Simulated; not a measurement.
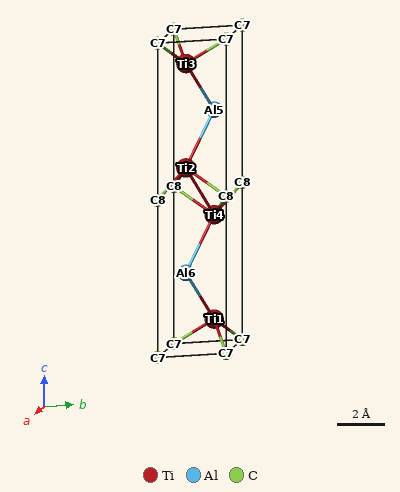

Figure 1. The input geometry (ball-and-stick view of the cell of the calculation, seen slightly off an axis; atoms are numbered from 1 in the order of the input).

Geometry relaxation, with input and output: Ti$_{2}$AlC (part 1 of 2)

Ti$_{2}$AlC (P6₃/mmc, 8 atoms in the cell), computed with DFT, PBE, plane waves, PAW, Ueff = 2 eV on Ti d, no spin polarisation.

The structure derives from a Materials Project entry. Figures and captions count atoms from 1; the log counts them from 0 in places.

Log:
```
Warning: basis.ecutwfc = 350 eV is below the records' recommended 420 eV, and the density's cutoff is lower with it unless basis.ecutrho_ratio is high enough to keep the records' density cutoff: compare with a run at a higher cutoff
The last accepted step is kept in [file] (removed where the run ends without a failure and the disk answers)
Ti: projections on atomic orbitals take those of the free atom [Ne] 3s2 3p6 3d2 4s2, of charge +0.00 (hamiltonian.pseudopotentials.projection_atoms); the dataset's partial waves leave at most 4.1e-7 of an orbital's norm unspanned inside its sphere
Al: projections on atomic orbitals take those of the free atom [Ne] 3s2 3p1, of charge +0.00 (hamiltonian.pseudopotentials.projection_atoms); the dataset's partial waves leave at most 3.3e-8 of an orbital's norm unspanned inside its sphere
C: projections on atomic orbitals take those of the free atom [He] 2s2 2p2, of charge +0.00 (hamiltonian.pseudopotentials.projection_atoms); the dataset's partial waves leave at most 3.7e-9 of an orbital's norm unspanned inside its sphere
Engine: dft, x86_64-unknown-linux-gnu
Pseudopotentials: kind: paw
Pseudopotential: Ti, paw, valence charge 12, recommended cutoff 420 eV (normal), Ti.paw
Pseudopotential: Al, paw, valence charge 3, recommended cutoff 420 eV (normal), Al.paw
Pseudopotential: C, paw, valence charge 4, recommended cutoff 420 eV (normal), C.paw
Functional definition: PBE
  parameter kappa = 0.804
  parameter beta = 0.06672455060314922
  exchange = pbe_x(kappa = kappa, mu = beta*pi^2/3)
  correlation = pbe_c(beta = beta)
Crystal: 8 atoms, lattice volume = 110.796 Å³
Basis set: ecut = 350 eV, 1649 PW (Γ), exchange–correlation on 40×40×180 points (8 copies of the dense FFT grid, shifted against one another)
Bands: 39, of which v1, the nominal top of the filled ones, is band 31 counted from 1 (30 counted from 0)
Symmetry: 24 space group operations
Space group: P63/mmc (ITA 194), of the structure as read, at distance tolerance 4.8e-5 Å
k-points: 20 of 192
Non-local potential: Ti, projectors of the file, l = 0: 3, l = 1: 2, l = 2: 3, l = 3: 1
Non-local potential: Al, projectors of the file, l = 0: 2, l = 1: 2, l = 2: 1
Non-local potential: C, projectors of the file, l = 0: 2, l = 1: 2, l = 2: 1
PAW form: soft (Blöchl's): semilocal exchange-correlation on the pseudo side does not see the compensation charge
PAW one-centre angular grid: Ti, 590 points (default); XC on 64 Gauss nodes
PAW one-centre angular grid: Al, 110 points (default); XC on 64 Gauss nodes
PAW one-centre angular grid: C, 110 points (default); XC on 64 Gauss nodes
Initial density: superposition of atomic densities (chi_scale 0.1, normalization cell, long waves of neutral atoms under a Hubbard term (reshape's long-wave potential 0.27 eV rms, cloud 2.36 Å wide))
Initial wavefunctions: pseudopotential atomic-orbital guess
Functional: x = pbe(κ = 0.804, μ = 0.2195149727645171), c = pbe(β = 0.06672455060314922)
SCF iter   1: F=—  HF=-11584.449930 eV  |F-HF|=—  |Δ(HF+E_count)|=         —  Δρ=8.66e-2  dr2=1.60e1  ethr=3.10e-3  ⟨swp⟩=5.4  Hψ=3128  notcnv=0
preconditioner: auto → Kerker (q_TF=auto, 2.477 Å⁻¹)  [metal: Δε(μ)=0.100 eV  Ē_g=6.282 eV  σ=0.100 eV  W_gap=0.49  n_scr=28 (ndim 8)  ℏωp=19.3 eV  f_vac=0.000  D(μ)=2.87/eV (n_scr^D=8)]
SCF iter   2: F=—  HF=-11581.688488 eV  |F-HF|=—  |Δ(HF+E_count)|=    2.76e0  Δρ=2.61e-2  dr2=3.02e0  ethr=3.10e-3  ⟨swp⟩=3.6  Hψ=1737  notcnv=0  defer=42
SCF iter   3: F=—  HF=-11581.392059 eV  |F-HF|=—  |Δ(HF+E_count)|=   2.96e-1  Δρ=1.51e-2  dr2=9.97e-1  ethr=3.10e-3  ⟨swp⟩=2.5  Hψ=1052  notcnv=0  defer=43
SCF iter   4: F=—  HF=-11581.228235 eV  |F-HF|=—  |Δ(HF+E_count)|=   1.64e-1  Δρ=3.15e-3  dr2=3.57e-2  ethr=1.61e-3  ⟨swp⟩=2.2  Hψ=1073  notcnv=0  defer=35
SCF iter   5: F=—  HF=-11581.222180 eV  |F-HF|=—  |Δ(HF+E_count)|=   6.06e-3  Δρ=1.03e-3  dr2=1.04e-3  ethr=5.76e-5  ⟨swp⟩=2.0  Hψ=1134  notcnv=0  defer=35
SCF iter   6: F=—  HF=-11581.222049 eV  |F-HF|=—  |Δ(HF+E_count)|=   1.30e-4  Δρ=2.38e-4  dr2=8.26e-5  ethr=1.68e-6  ⟨swp⟩=2.6  Hψ=1305  notcnv=0  defer=35
SCF iter   7: F=—  HF=-11581.222042 eV  |F-HF|=—  |Δ(HF+E_count)|=   7.06e-6  Δρ=5.45e-5  dr2=4.41e-6  ethr=1.33e-7  ⟨swp⟩=2.0  Hψ=1043  notcnv=0  defer=35
SCF iter   8: F=—  HF=-11581.222041 eV  |F-HF|=—  |Δ(HF+E_count)|=   8.56e-7  Δρ=1.49e-5  dr2=3.41e-7  ethr=7.12e-9  ⟨swp⟩=2.8  Hψ=1246  notcnv=0  defer=35
SCF iter   9: F=-11581.222041 eV  HF=-11581.222041 eV  |F-HF|=1.36e-8  |Δ(HF+E_count)|=   8.71e-8  Δρ=4.38e-6  dr2=1.71e-8  ethr=1.61e-10  ⟨swp⟩=11.1  Hψ=3326  notcnv=0
SCF 1 converged in 9 iterations: F = -11581.222041 eV  dr2 = 1.71e-8
  greatest PAW one-centre occupation: 0.999 electrons in one spin orbital (limit 2), on the Ti atom at site 3 (counted from 0), in its partial waves of l = 0
relax step   1: F+E_penalty+E_count = -11581.22204126 eV  Δ(F+E_penalty+E_count) = +0.000e0 eV  max|allowed force component| = 3.427e-2 eV/Å  Δτ_max = 0.0000 Å  P = +1.257 GPa  Ω = 110.796 Å³  (9 SCF iters, dr2 threshold 1.00e-7 eV, accepted)
Crystal: 8 atoms, lattice volume = 112.616 Å³
Basis set: ecut = 350 eV, 1687 PW (Γ), exchange–correlation on 40×40×180 points (8 copies of the dense FFT grid, shifted against one another)
Initial density: handed on by an earlier stage of this run
Initial wavefunctions: those handed on with the density
iter 1 solved again at ethr=1.72e-5 eV; its pass at ethr=3.10e-3 eV (dr2=1.07e-2 eV) is discarded
SCF iter   1: F=—  HF=-11581.205307 eV  |F-HF|=—  |Δ(HF+E_count)|=         —  Δρ=2.16e-3  dr2=1.10e-2  ethr=1.72e-5  ⟨swp⟩=1.0  Hψ=3688  notcnv=0
preconditioner: auto → Kerker (q_TF=auto, 2.470 Å⁻¹)  [metal: Δε(μ)=0.019 eV  Ē_g=5.370 eV  σ=0.100 eV  W_gap=0.11  n_scr=28 (ndim 8)  ℏωp=19.2 eV  f_vac=0.000  D(μ)=5.32/eV (n_scr^D=54)]
SCF iter   2: F=—  HF=-11581.203977 eV  |F-HF|=—  |Δ(HF+E_count)|=   1.33e-3  Δρ=9.29e-4  dr2=2.41e-3  ethr=1.72e-5  ⟨swp⟩=2.0  Hψ=956  notcnv=0
SCF iter   3: F=—  HF=-11581.203734 eV  |F-HF|=—  |Δ(HF+E_count)|=   2.43e-4  Δρ=4.68e-4  dr2=6.71e-4  ethr=3.88e-6  ⟨swp⟩=2.1  Hψ=917  notcnv=0
SCF iter   4: F=—  HF=-11581.203630 eV  |F-HF|=—  |Δ(HF+E_count)|=   1.04e-4  Δρ=1.17e-4  dr2=3.19e-5  ethr=1.08e-6  ⟨swp⟩=2.0  Hψ=888  notcnv=0
SCF iter   5: F=—  HF=-11581.203621 eV  |F-HF|=—  |Δ(HF+E_count)|=   8.53e-6  Δρ=4.01e-5  dr2=1.47e-6  ethr=5.15e-8  ⟨swp⟩=2.0  Hψ=1056  notcnv=0
SCF iter   6: F=-11581.203621 eV  HF=-11581.203621 eV  |F-HF|=5.59e-8  |Δ(HF+E_count)|=   3.66e-8  Δρ=9.64e-6  dr2=9.93e-8  ethr=1.29e-9  ⟨swp⟩=6.8  Hψ=3011  notcnv=0
SCF 2 converged in 6 iterations: F = -11581.203621 eV  dr2 = 9.93e-8
relax step   2: F+E_penalty+E_count = -11581.20362138 eV  Δ(F+E_penalty+E_count) = +1.842e-2 eV  max|allowed force component| = 1.088e-1 eV/Å  Δτ_max = 0.0143 Å  P = -0.855 GPa  Ω = 112.616 Å³  energy of the carried Pulay correction = -1.838e-2 eV  (6 SCF iters, dr2 threshold 8.00e-7 eV, rejected (line search))
Crystal: 8 atoms, lattice volume = 111.712 Å³
Basis set: ecut = 350 eV, 1673 PW (Γ), exchange–correlation on 40×40×180 points (8 copies of the dense FFT grid, shifted against one another)
iter 1 solved again at ethr=6.75e-6 eV; its pass at ethr=3.10e-3 eV (dr2=4.19e-3 eV) is discarded
SCF iter   1: F=—  HF=-11581.217526 eV  |F-HF|=—  |Δ(HF+E_count)|=         —  Δρ=1.21e-3  dr2=4.33e-3  ethr=6.75e-6  ⟨swp⟩=2.1  Hψ=3719  notcnv=0
preconditioner: auto → Kerker (q_TF=auto, 2.473 Å⁻¹)  [metal: Δε(μ)=0.034 eV  Ē_g=5.398 eV  σ=0.100 eV  W_gap=0.19  n_scr=28 (ndim 8)  ℏωp=19.2 eV  f_vac=0.000  D(μ)=5.55/eV (n_scr^D=66)]
SCF iter   2: F=—  HF=-11581.217066 eV  |F-HF|=—  |Δ(HF+E_count)|=   4.60e-4  Δρ=5.61e-4  dr2=1.10e-3  ethr=6.75e-6  ⟨swp⟩=1.9  Hψ=873  notcnv=0
SCF iter   3: F=—  HF=-11581.216946 eV  |F-HF|=—  |Δ(HF+E_count)|=   1.20e-4  Δρ=2.99e-4  dr2=2.49e-4  ethr=1.77e-6  ⟨swp⟩=2.0  Hψ=931  notcnv=0
SCF iter   4: F=—  HF=-11581.216906 eV  |F-HF|=—  |Δ(HF+E_count)|=   4.06e-5  Δρ=8.52e-5  dr2=1.68e-5  ethr=4.02e-7  ⟨swp⟩=2.0  Hψ=908  notcnv=0
SCF iter   5: F=—  HF=-11581.216896 eV  |F-HF|=—  |Δ(HF+E_count)|=   9.51e-6  Δρ=2.72e-5  dr2=5.81e-7  ethr=2.72e-8  ⟨swp⟩=2.0  Hψ=1046  notcnv=0
SCF iter   6: F=—  HF=-11581.216903 eV  |F-HF|=—  |Δ(HF+E_count)|=   7.05e-6  Δρ=4.86e-6  dr2=2.73e-8  ethr=9.37e-10  ⟨swp⟩=2.0  Hψ=1022  notcnv=0
SCF iter   7: F=—  HF=-11581.216903 eV  |F-HF|=—  |Δ(HF+E_count)|=   1.24e-9  Δρ=1.28e-6  dr2=2.06e-9  ethr=4.40e-11  ⟨swp⟩=2.3  Hψ=1263  notcnv=0
SCF iter   8: F=—  HF=-11581.216903 eV  |F-HF|=—  |Δ(HF+E_count)|=  3.17e-10  Δρ=4.49e-7  dr2=2.89e-10  ethr=3.32e-12  ⟨swp⟩=2.5  Hψ=1288  notcnv=0
SCF iter   9: F=-11581.216903 eV  HF=-11581.216903 eV  |F-HF|=3.64e-12  |Δ(HF+E_count)|=  7.28e-11  Δρ=7.88e-8  dr2=7.56e-12  ethr=1.00e-12  ⟨swp⟩=4.7  Hψ=2518  notcnv=0
SCF 3 converged in 9 iterations: F = -11581.216903 eV  dr2 = 7.56e-12
relax step   3: F+E_penalty+E_count = -11581.21690343 eV  Δ(F+E_penalty+E_count) = +5.138e-3 eV  max|allowed force component| = 1.122e-2 eV/Å  Δτ_max = 0.0059 Å  P = +0.104 GPa  Ω = 111.712 Å³  energy of the carried Pulay correction = -9.293e-3 eV  (9 SCF iters, accepted)
Crystal: 8 atoms, lattice volume = 111.761 Å³
iter 1 solved again at ethr=4.59e-8 eV; its pass at ethr=3.10e-3 eV (dr2=2.85e-5 eV) is discarded
SCF iter   1: F=—  HF=-11581.216438 eV  |F-HF|=—  |Δ(HF+E_count)|=         —  Δρ=9.26e-5  dr2=2.65e-5  ethr=4.59e-8  ⟨swp⟩=1.0  Hψ=3011  notcnv=0
preconditioner: auto → Kerker (q_TF=auto, 2.473 Å⁻¹)  [metal: Δε(μ)=0.027 eV  Ē_g=5.392 eV  σ=0.100 eV  W_gap=0.15  n_scr=28 (ndim 8)  ℏωp=19.2 eV  f_vac=0.000  D(μ)=5.51/eV (n_scr^D=54)]
SCF iter   2: F=—  HF=-11581.216434 eV  |F-HF|=—  |Δ(HF+E_count)|=   3.77e-6  Δρ=2.98e-5  dr2=5.90e-6  ethr=4.28e-8  ⟨swp⟩=2.0  Hψ=971  notcnv=0
SCF iter   3: F=—  HF=-11581.216434 eV  |F-HF|=—  |Δ(HF+E_count)|=   6.95e-7  Δρ=1.16e-5  dr2=7.76e-7  ethr=9.52e-9  ⟨swp⟩=1.6  Hψ=855  notcnv=0
SCF iter   4: F=—  HF=-11581.216434 eV  |F-HF|=—  |Δ(HF+E_count)|=   1.31e-7  Δρ=5.45e-6  dr2=1.22e-7  ethr=1.25e-9  ⟨swp⟩=2.0  Hψ=941  notcnv=0
SCF iter   5: F=-11581.216434 eV  HF=-11581.216434 eV  |F-HF|=9.31e-10  |Δ(HF+E_count)|=   2.37e-8  Δρ=1.39e-6  dr2=2.06e-9  ethr=4.87e-11  ⟨swp⟩=4.0  Hψ=2337  notcnv=0
SCF 4 converged in 5 iterations: F = -11581.216434 eV  dr2 = 2.06e-9
relax step   4: F+E_penalty+E_count = -11581.21643350 eV  Δ(F+E_penalty+E_count) = +4.699e-4 eV  max|allowed force component| = 4.957e-3 eV/Å  Δτ_max = 0.0001 Å  P = +0.021 GPa  Ω = 111.761 Å³  energy of the carried Pulay correction = -9.787e-3 eV  (5 SCF iters, dr2 threshold 3.02e-8 eV, accepted)
Initial wavefunctions: pseudopotential atomic-orbital guess (no wavefunctions were taken with the density)
iter 1 solved again at ethr=4.63e-8 eV; its pass at ethr=3.10e-3 eV (dr2=2.87e-5 eV) is discarded
SCF iter   1: F=—  HF=-11581.226851 eV  |F-HF|=—  |Δ(HF+E_count)|=         —  Δρ=9.72e-5  dr2=2.71e-6  ethr=4.63e-8  ⟨swp⟩=3.3  Hψ=4955  notcnv=0
preconditioner: auto → Kerker (q_TF=auto, 2.473 Å⁻¹)  [metal: Δε(μ)=0.027 eV  Ē_g=5.393 eV  σ=0.100 eV  W_gap=0.15  n_scr=28 (ndim 8)  ℏωp=19.2 eV  f_vac=0.000  D(μ)=5.51/eV (n_scr^D=54)]
SCF iter   2: F=—  HF=-11581.226850 eV  |F-HF|=—  |Δ(HF+E_count)|=   4.87e-7  Δρ=4.99e-5  dr2=1.03e-6  ethr=4.36e-9  ⟨swp⟩=2.1  Hψ=1343  notcnv=0
SCF iter   3: F=—  HF=-11581.226851 eV  |F-HF|=—  |Δ(HF+E_count)|=   8.62e-7  Δρ=1.43e-5  dr2=1.55e-7  ethr=1.65e-9  ⟨swp⟩=2.0  Hψ=1075  notcnv=0
SCF iter   4: F=—  HF=-11581.226851 eV  |F-HF|=—  |Δ(HF+E_count)|=  5.82e-10  Δρ=5.27e-6  dr2=2.20e-8  ethr=2.50e-10  ⟨swp⟩=2.9  Hψ=1378  notcnv=0
SCF iter   5: F=—  HF=-11581.226851 eV  |F-HF|=—  |Δ(HF+E_count)|=   2.62e-9  Δρ=1.32e-6  dr2=9.07e-10  ethr=3.55e-11  ⟨swp⟩=2.0  Hψ=955  notcnv=0
SCF iter   6: F=-11581.226851 eV  HF=-11581.226851 eV  |F-HF|=1.82e-12  |Δ(HF+E_count)|=  3.47e-10  Δρ=2.66e-7  dr2=3.18e-11  ethr=1.00e-12  ⟨swp⟩=3.0  Hψ=2734  notcnv=0
SCF 5 converged in 6 iterations: F = -11581.226851 eV  dr2 = 3.18e-11
relax step   5: F+E_penalty+E_count = -11581.22685123 eV  Δ(F+E_penalty+E_count) = -1.042e-2 eV  max|allowed force component| = 3.229e-3 eV/Å  Δτ_max = 0.0000 Å  P = +0.144 GPa  Ω = 111.761 Å³  stress off target by 1.79e-1 GPa  SCF on the basis re-selected at this cell (its energy is not comparable with the rows above)  (6 SCF iters)
basis re-selected at this cell: Δ(F+E_penalty+E_count) = -1.042e-2 eV, ΔP = +0.123 GPa vs the last step (what re-selecting the basis moved, of the pressure what is left beyond the Pulay correction that the steps carried, after the strain that the cell walked since its last selection, with what the two solves' SCF thresholds leave and, on support functions, any second-order correction that the steps lacked; it is no measure of the basis error at this ecutwfc). This SCF's stress stands 1.79e-1 GPa from its target on what of the cell is left free (relax.cell.stress_tol is 5.00e-2 GPa) and its largest allowed force component is 3.23e-3 eV/Å (relax.f_tol is 5.00e-3 eV/Å): not within both, so this SCF does not close the relaxation
Crystal: 8 atoms, lattice volume = 111.863 Å³
iter 1 solved again at ethr=4.14e-8 eV; its pass at ethr=3.10e-3 eV (dr2=2.56e-5 eV) is discarded
SCF iter   1: F=—  HF=-11581.225877 eV  |F-HF|=—  |Δ(HF+E_count)|=         —  Δρ=1.18e-4  dr2=2.50e-5  ethr=4.14e-8  ⟨swp⟩=2.3  Hψ=3604  notcnv=0
preconditioner: auto → Kerker (q_TF=auto, 2.473 Å⁻¹)  [metal: Δε(μ)=0.026 eV  Ē_g=5.389 eV  σ=0.100 eV  W_gap=0.15  n_scr=28 (ndim 8)  ℏωp=19.2 eV  f_vac=0.000  D(μ)=5.51/eV (n_scr^D=54)]
SCF iter   2: F=—  HF=-11581.225873 eV  |F-HF|=—  |Δ(HF+E_count)|=   4.58e-6  Δρ=3.35e-5  dr2=3.18e-6  ethr=4.04e-8  ⟨swp⟩=2.0  Hψ=1036  notcnv=0
SCF iter   3: F=—  HF=-11581.225873 eV  |F-HF|=—  |Δ(HF+E_count)|=   3.03e-7  Δρ=1.63e-5  dr2=7.99e-7  ethr=5.13e-9  ⟨swp⟩=1.6  Hψ=849  notcnv=0
SCF iter   4: F=—  HF=-11581.225872 eV  |F-HF|=—  |Δ(HF+E_count)|=   1.09e-7  Δρ=6.14e-6  dr2=9.89e-8  ethr=1.29e-9  ⟨swp⟩=2.0  Hψ=930  notcnv=0
SCF iter   5: F=-11581.225872 eV  HF=-11581.225872 eV  |F-HF|=2.63e-9  |Δ(HF+E_count)|=   1.84e-8  Δρ=1.91e-6  dr2=4.02e-9  ethr=1.29e-10  ⟨swp⟩=4.0  Hψ=2139  notcnv=0
SCF 6 converged in 5 iterations: F = -11581.225872 eV  dr2 = 4.02e-9
relax step   6: F+E_penalty+E_count = -11581.22587237 eV  Δ(F+E_penalty+E_count) = +9.789e-4 eV  max|allowed force component| = 3.460e-4 eV/Å  Δτ_max = 0.0003 Å  P = +0.006 GPa  Ω = 111.863 Å³  energy of the carried Pulay correction = -1.028e-3 eV  (5 SCF iters, dr2 threshold 8.03e-8 eV, accepted)
iter 1 solved again at ethr=3.73e-8 eV; its pass at ethr=3.10e-3 eV (dr2=2.31e-5 eV) is discarded
SCF iter   1: F=—  HF=-11581.227089 eV  |F-HF|=—  |Δ(HF+E_count)|=         —  Δρ=1.17e-5  dr2=3.35e-8  ethr=3.73e-8  ⟨swp⟩=3.4  Hψ=4957  notcnv=0
preconditioner: auto → Kerker (q_TF=auto, 2.473 Å⁻¹)  [metal: Δε(μ)=0.026 eV  Ē_g=5.390 eV  σ=0.100 eV  W_gap=0.15  n_scr=28 (ndim 8)  ℏωp=19.2 eV  f_vac=0.000  D(μ)=5.51/eV (n_scr^D=54)]
SCF iter   2: F=—  HF=-11581.227085 eV  |F-HF|=—  |Δ(HF+E_count)|=   3.66e-6  Δρ=6.08e-6  dr2=1.84e-8  ethr=5.41e-11  ⟨swp⟩=2.1  Hψ=1371  notcnv=0
SCF iter   3: F=—  HF=-11581.227085 eV  |F-HF|=—  |Δ(HF+E_count)|=   7.75e-9  Δρ=2.12e-6  dr2=2.56e-9  ethr=2.97e-11  ⟨swp⟩=2.0  Hψ=1063  notcnv=0
SCF iter   4: F=—  HF=-11581.227085 eV  |F-HF|=—  |Δ(HF+E_count)|=  9.71e-10  Δρ=5.30e-7  dr2=3.32e-10  ethr=4.13e-12  ⟨swp⟩=2.5  Hψ=1236  notcnv=0
SCF iter   5: F=-11581.227085 eV  HF=-11581.227085 eV  |F-HF|=0.00e0  |Δ(HF+E_count)|=  1.82e-11  Δρ=9.39e-8  dr2=1.09e-11  ethr=1.00e-12  ⟨swp⟩=5.0  Hψ=2627  notcnv=0
SCF 7 converged in 5 iterations: F = -11581.227085 eV  dr2 = 1.09e-11
  greatest PAW one-centre occupation: 0.999 electrons in one spin orbital (limit 2), on the Ti atom at site 2 (counted from 0), in its partial waves of l = 0
relax step   7: F+E_penalty+E_count = -11581.22708536 eV  Δ(F+E_penalty+E_count) = -1.213e-3 eV  max|allowed force component| = 6.439e-4 eV/Å  Δτ_max = 0.0000 Å  P = +0.013 GPa  Ω = 111.863 Å³  stress off target by 1.45e-2 GPa  SCF on the basis re-selected at this cell (its energy is not comparable with the rows above)  (5 SCF iters)
```

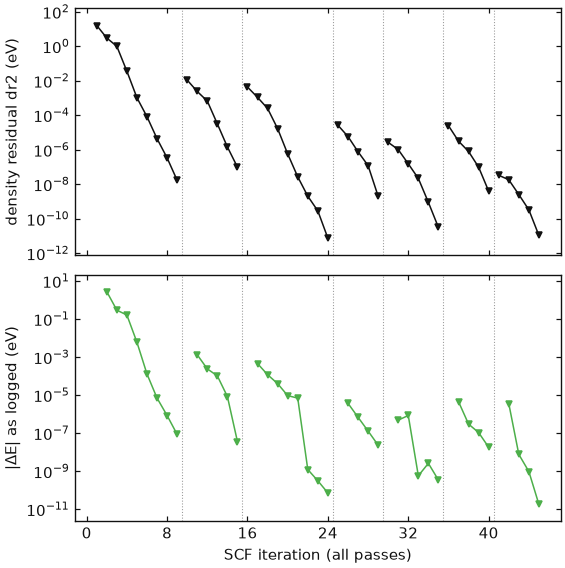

Figure 2. Convergence of the self-consistent field: density residual dr2 and size of the energy change against the SCF iteration. The dotted lines part the SCF passes of the relaxation: geometry steps, rejected trials and re-solves on a re-selected basis. The 7 passes take 5 to 9 iterations each, 45 in all.

A run of the calculation behind this (8 atoms in its input) took 24 s of wall time on 2 threads of Arm Neoverse V1, with a peak memory of 0.45 GiB. Command: `dft run input.yaml --threads 2 --pin off --max-ram 5120MiB --backend cpu --events-out ev --progress --plain --runs-dir out`. The host was shared with other jobs. The program was a development build.
